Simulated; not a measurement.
# The crystal structure of YWClO₄

YWClO₄, monoclinic, space group C2/m (No. 12), a = 10.220 Å, b = 7.249 Å, c = 6.820 Å and β = 107.8°. Cell and atoms were relaxed with PBEsol.

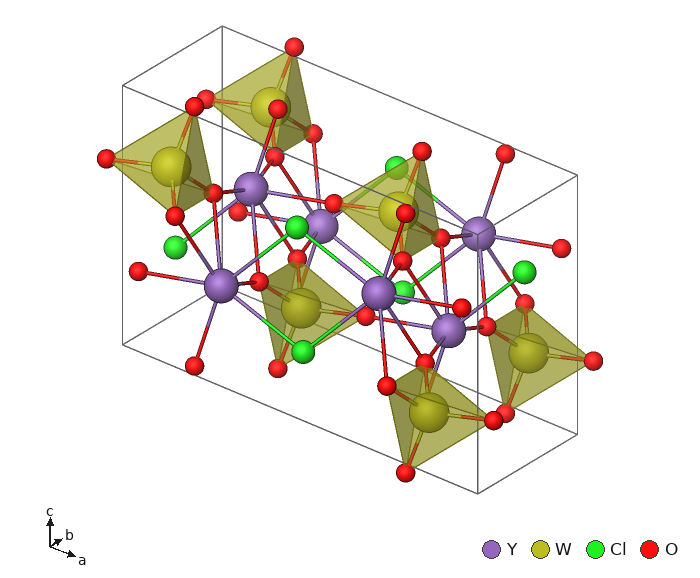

The W atoms sit inside the shaded polyhedra. Thin lines mark the conventional cell. Atoms beyond the cell are drawn where they complete the neighbours of those inside.

Around each Y lie six O and two Cl, four at 2.27–2.29 Å and four at 2.60–2.73 Å. Around each W lie four O, at the corners of a tetrahedron, 1.76–1.80 Å away. No two WO₄ tetrahedra have an atom in common. Each Cl is bound to two Y. The bonds link all atoms into one three-dimensional net.

The conventional cell holds 4 formula units in 481.0 Å³, which makes a density of 5.14 g/cm³. Whether YWClO₄ takes this structure at room conditions isn't tested here.

Cost of the run (cell relaxation, PBEsol, YWClO4, 14 atoms, k-mesh 5×5×4, cutoff 420 eV): 1.7 min of wall time on 4 threads of Arm Neoverse V1, shared host.
